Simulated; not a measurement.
Single-point calculation of CHBrCl (charge +1)

The run: single-point calculation of CHBrCl, charge +1. Method and program: RKS r2SCAN-D4/def2-TZVPP.

The geometry comes from this level: PBE0-D4/def2-TZVP.

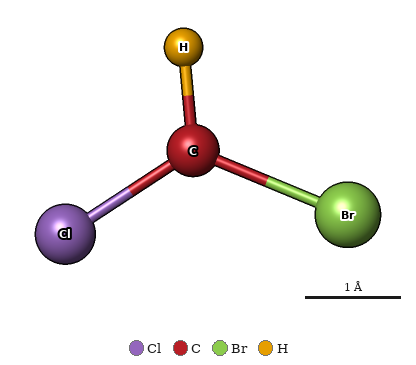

**Figure 1.** The structure as given in the input (ball-and-stick view, seen on its broad side).

Input file
```yaml
crystal:
  periodic: [false, false, false]
  atoms:
    - {symbol: Cl, position_ang: [1.393429, -0.210540, -0.750088]}
    - {symbol: C, position_ang: [0.032122, -0.056404, 0.108538]}
    - {symbol: Br, position_ang: [-1.445785, 0.732989, -0.477653]}
    - {symbol: H, position_ang: [0.020233, -0.466044, 1.119204]}
basis:
  gaussian: {orbitals: def2-TZVPP}
total_charge: 1
hamiltonian: {xc: r2scan, dispersion: d4}
```

Machine: 2 threads of Arm Neoverse V1, 23 GiB of memory available, shared host.

Command:
```bash
dft run in.yaml --threads 2 --pin off --events-out ev --progress --plain --max-ram 4352MiB
```

Log
```
Functional definition: r2SCAN
  name "r2SCAN"
  cite "Furness, Kaplan, Ning, Perdew & Sun, J. Phys. Chem. Lett. 11, 8208 (2020) doi:10.1021/acs.jpclett.0c02405"
  cite "Furness, Kaplan, Ning, Perdew & Sun, J. Phys. Chem. Lett. 11, 9248 (2020) doi:10.1021/acs.jpclett.0c03077"
  parent r2scan
  parameter k0 = 0.174
  parameter k1 = 0.065
  parameter a1 = 4.9479
  exchange = r2scan_x(k0 = k0, k1 = k1, a1 = a1)
  correlation = r2scan_c
909 factors; their error is unknown
mean field evaluation 1: about -83602.3342 eV, gradient 6.3e1 eV
mean field evaluation 2: about -83580.5872 eV, gradient 1.0e2 eV
mean field evaluation 4: about -83610.6426 eV, gradient 1.6e1 eV
mean field evaluation 8: about -83611.4119 eV, gradient 1.9e-1 eV
mean field evaluation 16: about -83611.3762 eV, gradient 3.9e-4 eV
mean field -83611.37615996 eV, -3072.6614000521 hartree, gradient 6.3e-5 eV, S^2 0.000000; 0 other end points of the search recorded, 0 dependent functions left out
reference -83611.37616816 eV, -3072.6614003535 hartree; 29, 29 occupied and 106, 106 virtual orbitals, 909 factors
Total energy: -83611.39286853 eV, -3072.6620140809 hartree
```

Summary

- outcome: converged
- total energy: −83611.3929 eV
- mean-field energy: −83611.3762 eV
- dispersion energy: −0.0167 eV
- SCF solution under orbital rotations: stable
- wall time: 3.5 s (CPU time 6.5 s)
- peak memory: 0.16 GiB
